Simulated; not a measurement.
# Direct or indirect: CdTe (F-43m)

```xyz
2
Lattice="0.0000 3.2050 3.2050 3.2050 0.0000 3.2050 3.2050 3.2050 0.0000" Properties=species:S:1:pos:R:3 pbc="T T T"
Te    4.8075    4.8075    4.8075
Cd    0.0000    0.0000    0.0000
```

Method: PBE, independent particles, without spin-orbit coupling, line width 0.1 eV (Gaussian). The band structure gives a fundamental gap of 0.87 eV. The spectrum of vertical transitions near the edge:

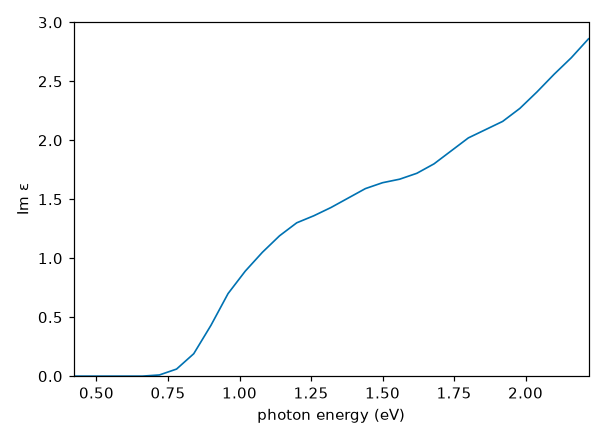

Problem. Is the gap direct or indirect, and about where do vertical transitions set in?

Solution. Direct: the band path has its least direct gap at the fundamental one, 0.87 eV, and the curves rise from there. Lines are broadened by 0.1 eV, which spreads the edge.

Measured cost of the runs behind these results (PBE, CdTe, 2 atoms, k-mesh 7×7×7, cutoff 420 eV), all on 4 threads of Arm Neoverse V2, shared host:

| run | dense mesh | wall time |
| --- | --- | --- |
| SCF and bands | – | 1.7 s |
| SCF and optical response | 6×6×6 | 6.2 s |

[Logs are printed without paths, hosts, clocks, repeated set-up lines and the standing remarks that a program may print on its own settings, such as how far it seeks lower states.]
